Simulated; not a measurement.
**Single-point calculation of GaN**

The run: single-point calculation of GaN (2 atoms in the cell). Method and program: DFT PBE, scalar-relativistic, plane waves, PAW, no spin polarisation.

The structure derives from a Materials Project entry. It belongs to a series of runs on one base structure; here: atom 2 (N) moved by (-0.450, +0.000) A along x and z. Figures and captions count atoms from 1; the log counts them from 0 in places.

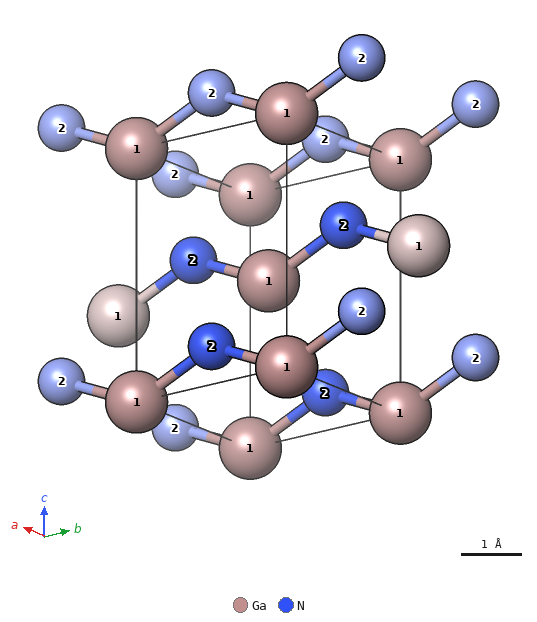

Fig. 1: The structure (ball-and-stick view of the cell 2 times as large as that of the calculation, set on its symmetry axes, seen at an oblique angle; neighbours outside the cell are drawn fainter; atoms are numbered from 1 in the order of the input). An atom can appear more than once, as a periodic image.

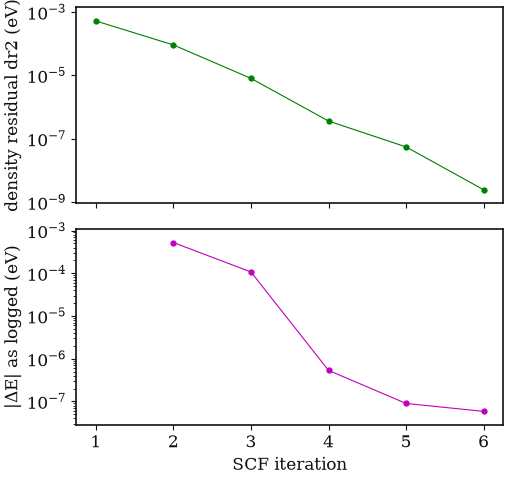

Fig. 2: Convergence of the self-consistent field: density residual dr2 and size of the energy change against the SCF iteration. The residual falls at every step.

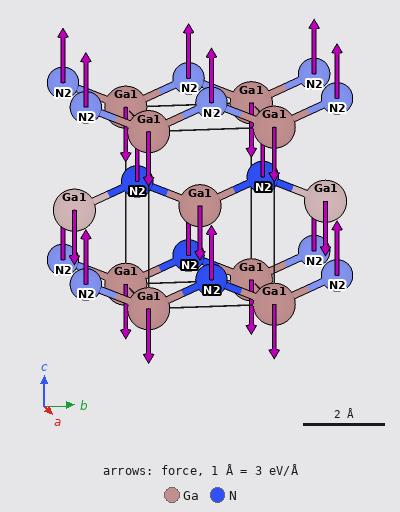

Fig. 3: Forces on the atoms as pink arrows (ball-and-stick view of the cell 2 times as large as that of the calculation, set on its symmetry axes, seen slightly off an axis; neighbours outside the cell are drawn fainter; atoms are numbered from 1 in the order of the input). The largest act on Ga1 (4.23 eV/Å); N2 (4.23 eV/Å). The geometry is not a stationary point of this energy.

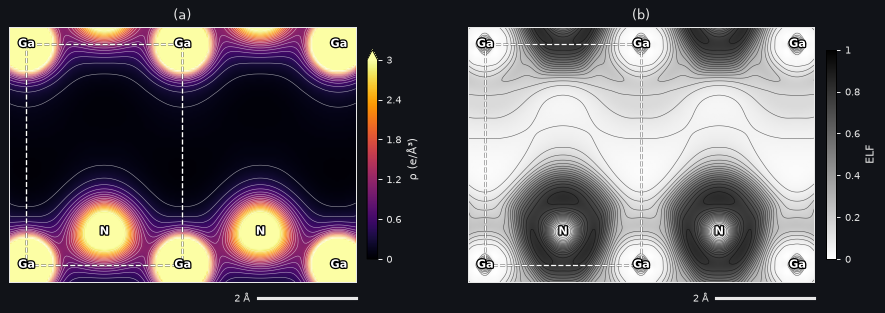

Fig. 4: (a) valence charge density (pseudo); (b) ELF on the (100) plane of the conventional cell. The section cuts through Ga and N sites. Ga–N (1.73 Å): the density is about 1.1 e/Å³ at the midpoint; the ELF is about 0.55 at the midpoint. Away from the nuclei the density in this plane falls to 0.04 e/Å³ at its lowest. In a PAW calculation such maps are meaningful between the atoms, not at the nuclei.

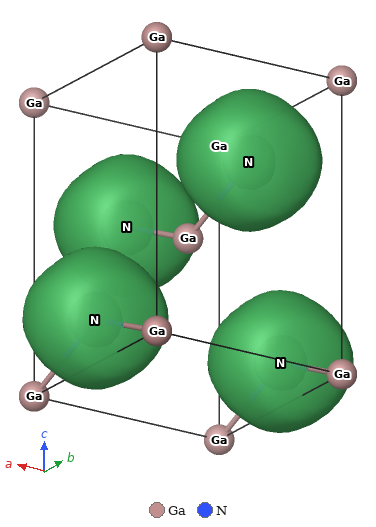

Fig. 5: Isosurface of the electron localisation function at 0.6 (green), seen at an oblique angle. Only the valence region is drawn (cores and ρ < 0.01 e/Å³ removed). Sticks mark near contacts. The outline is the cell set on symmetry axes. Values along the shortest contacts: Ga–N (1.73 Å): the ELF is about 0.55 at the midpoint.

The input that produced these results follows, with the program's output.

## Input
```yaml
crystal:
  lattice:
    - [0.0, 2.2535006075, 2.2535006075]
    - [2.2535006075, 0.0, 2.2535006075]
    - [2.2535006075, 2.2535006075, 0.0]
  atoms:
    - { symbol: Ga, position: [0.0, 0.0, 0.0] }
    - { symbol: "N", position: [0.8498446591, 0.6501553409, 0.6501553409] }
basis:
  ecutwfc: 420
kpoints:
  mp_grid: { grid: [10, 10, 10] }
hamiltonian:
  xc: pbe
scf:
  occupations: { method: gaussian, width: 0.05 }
output:
  forces: true
  stress: true
  eigenvalues: true
  write_density: true
  write_potential: true
  elf: true
  volumetric_format: npy
```

Launch command:
```bash
dft run input.yaml --threads 1 --pin off --max-ram 2560MiB --backend cpu --events-out ev --progress --plain --runs-dir out
```

## Output
```
Engine: dft, aarch64-unknown-linux-gnu
Pseudopotentials: kind: paw
Pseudopotential: Ga, paw, valence charge 13, recommended cutoff 420 eV (normal), Ga.paw
Pseudopotential: N, paw, valence charge 5, recommended cutoff 420 eV (normal), N.paw
Functional definition: PBE
  parameter kappa = 0.804
  parameter beta = 0.06672455060314922
  exchange = pbe_x(kappa = kappa, mu = beta*pi^2/3)
  correlation = pbe_c(beta = beta)
Crystal: 2 atoms, lattice volume = 22.888 Å³
Basis set: ecut = 420 eV, 459 PW (Γ), exchange–correlation on 48×48×48 points (8 copies of the dense FFT grid, shifted against one another)
Bands: 13, of which v1, the nominal top of the filled ones, is band 9 counted from 1 (8 counted from 0)
Symmetry: 4 space group operations
Space group: Imm2 (ITA 44), of the structure as read, at distance tolerance 2.8e-5 Å
k-points: 171 of 1000 (time reversal used)
Non-local potential: Ga, projectors of the file, l = 0: 2, l = 1: 2, l = 2: 3, l = 3: 1
Non-local potential: N, projectors of the file, l = 0: 2, l = 1: 2, l = 2: 1
PAW form: soft (Blöchl's): semilocal exchange-correlation on the pseudo side does not see the compensation charge
PAW one-centre angular grid: Ga, 590 points (default); XC on 64 Gauss nodes
PAW one-centre angular grid: N, 110 points (default); XC on 64 Gauss nodes
Initial density: superposition of atomic densities (neutral atoms: chi_scale 0, normalization atom), corrected by the library's trained network
Initial wavefunctions: pseudopotential atomic-orbital guess
Functional: x = pbe(κ = 0.804, μ = 0.2195149727645171), c = pbe(β = 0.06672455060314922)
SCF iter   1: F=—  HF=-4166.795395 eV  |F-HF|=—  |Δ(HF+E_count)|=         —  Δρ=2.18e-3  dr2=5.23e-4  ethr=1.77e-3  ⟨swp⟩=5.3  Hψ=11928  notcnv=0
preconditioner: auto → none  [insulator: Δε(μ)=1.494 eV  Ē_g=18.907 eV  σ=0.050 eV  W_gap=1.00  n_scr=8 (ndim 8)  ℏωp=32.9 eV  f_vac=0.000  D(μ)=0.00/eV (n_scr^D=0)  ε∞_Penn≈4.0]
SCF iter   2: F=—  HF=-4166.795917 eV  |F-HF|=—  |Δ(HF+E_count)|=   5.22e-4  Δρ=1.03e-3  dr2=9.15e-5  ethr=2.90e-6  ⟨swp⟩=2.0  Hψ=5082  notcnv=0
SCF iter   3: F=—  HF=-4166.796024 eV  |F-HF|=—  |Δ(HF+E_count)|=   1.07e-4  Δρ=2.66e-4  dr2=8.06e-6  ethr=5.08e-7  ⟨swp⟩=2.0  Hψ=3730  notcnv=0
SCF iter   4: F=—  HF=-4166.796025 eV  |F-HF|=—  |Δ(HF+E_count)|=   5.31e-7  Δρ=6.23e-5  dr2=3.63e-7  ethr=4.48e-8  ⟨swp⟩=2.0  Hψ=3727  notcnv=0
iter 5 did not close the SCF: its close was put off for the readings that it lacked (scf_convergence_deferred on its scf_iter line)
SCF iter   5: F=-4166.796025 eV  HF=-4166.796025 eV  |F-HF|=4.42e-8  |Δ(HF+E_count)|=   8.94e-8  Δρ=2.41e-5  dr2=5.53e-8  ethr=2.02e-9  ⟨swp⟩=2.0  Hψ=3762  notcnv=0
SCF iter   6: F=-4166.796025 eV  HF=-4166.796025 eV  |F-HF|=3.87e-9  |Δ(HF+E_count)|=   5.83e-8  Δρ=5.27e-6  dr2=2.46e-9  ethr=3.07e-10  ⟨swp⟩=5.1  Hψ=12237  notcnv=0
SCF 1 converged in 6 iterations: F = -4166.796025 eV  dr2 = 2.46e-9
  greatest PAW one-centre occupation: 0.996 electrons in one spin orbital (limit 2), on the Ga atom at site 0 (counted from 0), in its partial waves of l = 2
SCF converged after 6 iterations
Free energy (F): -4166.796025 eV
Harris-Foulkes:  -4166.796025 eV  (|F-HF|=3.87e-9)
Internal energy: -4166.796025 eV  (E = F + TS)
E sigma→0 (E₀):  -4166.796025 eV
Fermi energy:    10.735592 eV
--- Per-component energies (eV) ---
  E_band       = -9.527928
  E_kinetic    = 249.208654
  E_local      = -1975.498609  (includes V_loc(G=0)·N_el)
  E_nonlocal   = 473.683688
  E_hartree    = 905.987456
  E_xc         = -129.699393
  E_vxc        = -135.191812  (∫ρ·V_xc dr)
  E_paw        = -2118.400806  (= ΣΔE_a)
  E_vpaw       = -433.706546  (= ΣTr[D̂ρ^β])
  E_aug_tail   = 0.000004  (compensation charges beyond the density's cutoff)
  E_ewald      = -1572.077019
  E_smearing   = -0.000000  (= −TS)
  E_closure    = -0.000000  (closes the sum)
  Σ components = -4166.796025   (vs F -4166.796025, Δ=0.00e0)
--- Forces (eV/Å), atoms counted from 1 ---
  atom   1  Ga    -4.23287942     0.00000000     0.00000000
  atom   2  N      4.23287360    -0.00000000     0.00000000
  max |Σ_I F_I| component: 5.82e-6 eV/Å
--- Stress (GPa, compression-positive) ---
        5.737674       0.000000      -0.000000
        0.000000      31.461514     -30.125467
       -0.000000     -30.125467      31.461514
  P = ⅓ Tr σ = 22.8869 GPa (228.869 kbar)
--- Band table (eV; the first three rows and the last of 171) ---
  k-point 0: bands = ["-6.9466", "-4.2794", "-4.0468", "-3.8992", "-3.8216", "-3.6756", "8.2074", "9.8899", "9.9908", "11.4804", "20.0280", "20.3361", "21.5226"]
  k-point 1: bands = ["-6.8179", "-4.2896", "-4.0370", "-3.9029", "-3.8275", "-3.6177", "7.4543", "9.6239", "9.8451", "12.2796", "19.3382", "20.3064", "21.9476"]
  k-point 2: bands = ["-6.4700", "-4.3020", "-4.0175", "-3.9109", "-3.8362", "-3.4450", "5.8310", "9.1693", "9.7355", "13.3965", "18.4341", "20.0259", "22.5903"]
  k-point 170: bands = ["-5.5222", "-4.1631", "-3.9841", "-3.9561", "-3.8521", "-1.9866", "3.7556", "5.5314", "7.5202", "14.9507", "17.0630", "19.8257", "21.6190"]
```

## Results in brief

| quantity | value |
| --- | --- |
| outcome | converged |
| space group (tolerance 0.01 Å) | Imm2 (44) |
| electrons treated | 18 |
| free energy | −4166.7960 eV |
| Fermi energy | 10.736 eV |
| gap on the k-point mesh | 1.49 eV |
| pressure | 22.89 GPa |
| largest force (length of the vector) | 4.233 eV/Å |
| hardware | 1 thread of Arm Neoverse V1, 24 GiB of memory available, shared host |
| wall time | 6.7 s |
| peak memory | 0.34 GiB |
